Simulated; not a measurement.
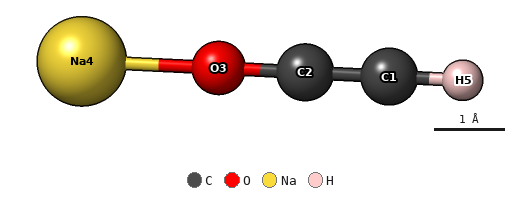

Fig. 1: The structure (ball-and-stick view, seen at a tilt; atoms are numbered from 1 in the order of the input). Sticks mark near contacts.

**Run report: C2HNaO, single-point calculation**

The run: single-point calculation of C2HNaO. Method and program: RKS r2SCAN-D4/def2-TZVPP.

The geometry comes from this level: PBE0-D4/def2-TZVP.

### Log
```
Functional definition: r2SCAN
  name "r2SCAN"
  cite "Furness, Kaplan, Ning, Perdew & Sun, J. Phys. Chem. Lett. 11, 8208 (2020) doi:10.1021/acs.jpclett.0c02405"
  cite "Furness, Kaplan, Ning, Perdew & Sun, J. Phys. Chem. Lett. 11, 9248 (2020) doi:10.1021/acs.jpclett.0c03077"
  parent r2scan
  parameter k0 = 0.174
  parameter k1 = 0.065
  parameter a1 = 4.9479
  exchange = r2scan_x(k0 = k0, k1 = k1, a1 = a1)
  correlation = r2scan_c
847 factors; their error is unknown
mean field evaluation 1: about -8541.9680 eV, gradient 6.5e1 eV
mean field evaluation 2: about -8453.6551 eV, gradient 1.4e2 eV
mean field evaluation 4: about -8550.1991 eV, gradient 1.6e1 eV
mean field evaluation 8: about -8550.8491 eV, gradient 1.1e-1 eV
mean field evaluation 16: about -8550.8412 eV, gradient 2.7e-4 eV
mean field -8550.84117823 eV, -314.2376173315 hartree, gradient 7.6e-5 eV, S^2 0.000000; 0 other end points of the search recorded, 0 dependent functions left out
reference -8550.84120398 eV, -314.2376182780 hartree; 16, 16 occupied and 123, 123 virtual orbitals, 847 factors
Total energy: -8550.85815999 eV, -314.2382413999 hartree
```

The run was set up as follows.

### Input file
```yaml
crystal:
  periodic: [false, false, false]
  atoms:
    - {symbol: C, position_ang: [0.566888, 1.262188, 0.285346]}
    - {symbol: C, position_ang: [0.079823, 0.176433, 0.040428]}
    - {symbol: O, position_ang: [-0.421557, -0.941158, -0.211692]}
    - {symbol: Na, position_ang: [-1.217174, -2.707056, -0.613218]}
    - {symbol: H, position_ang: [0.992020, 2.209594, 0.499136]}
basis:
  gaussian: {orbitals: def2-TZVPP}
hamiltonian: {xc: r2scan, dispersion: d4}
```

Launch command:
```bash
dft run in.yaml --threads 2 --pin off --events-out ev --progress --plain --max-ram 4352MiB
```

### Summary

| quantity | value |
| --- | --- |
| outcome | converged |
| total energy | −8550.8582 eV |
| mean-field energy | −8550.8412 eV |
| dispersion energy | −0.0170 eV |
| SCF solution under orbital rotations | stable |
| hardware | 2 threads of Arm Neoverse V2, 23 GiB of memory available, shared host |
| wall time | 2.2 s (CPU time 4.1 s) |
| peak memory | 0.16 GiB |
